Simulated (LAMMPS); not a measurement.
System: Si, space group Fd-3m (No. 227).

Structure:
```
Si
1.0
     0.00000    2.72185    2.72185
     2.72185    0.00000    2.72185
     2.72185    2.72185    0.00000
Si
2
Direct
  0.50000 0.50000 0.50000
  0.75000 0.75000 0.75000
```

Calculation (LAMMPS 22 Jul 2025 update 4): interatomic potential or force field; energies at scaled volumes of the given cell, shape and fractions fixed unless a setting frees them, counted from the fit's minimum, third-order Birch-Murnaghan fit.

method Stillinger-Weber; potentials Si.sw.

Describe the result: the energy and pressure against volume. The volume takes the values 18.95, 19.36, 19.76, 20.16, 20.57, 20.97, 21.37 Å³/atom.

A third-order Birch–Murnaghan fit gives V0 = 20.02 Å³/atom, B0 = 102 GPa. The energy is 19.39 meV/atom at volume 18.95 Å³/atom and 26.49 meV/atom at 21.37 Å³/atom; the lowest computed point is at volume 20.16 Å³/atom (0.31 meV/atom), in a single well. The pressure falls from 6.03 GPa at volume 18.95 Å³/atom to −6.02 GPa at 21.37 Å³/atom, and changes sign near 20.03 Å³/atom.

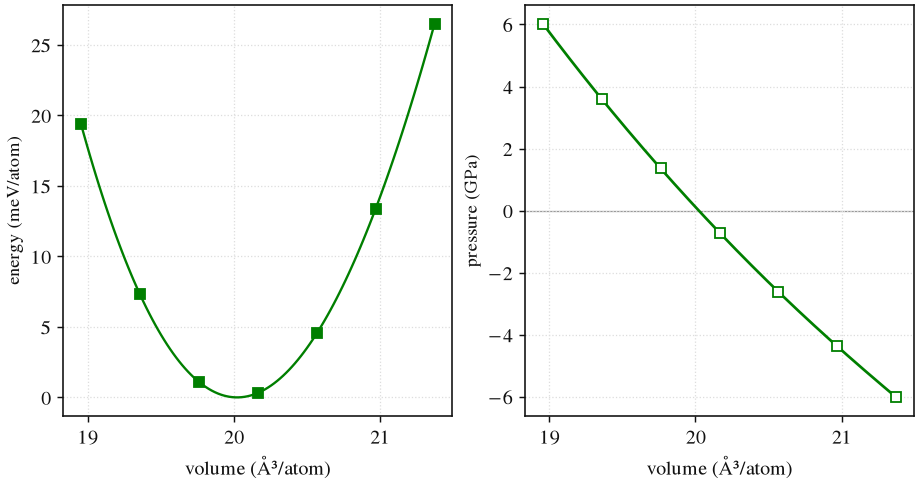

The LAMMPS run behind this took 0.09 s of wall time on one thread of Arm Neoverse V1. Launch command: `lmp -in in.lammps -log none -nocite`. The host was shared with other jobs, which can slow a run.
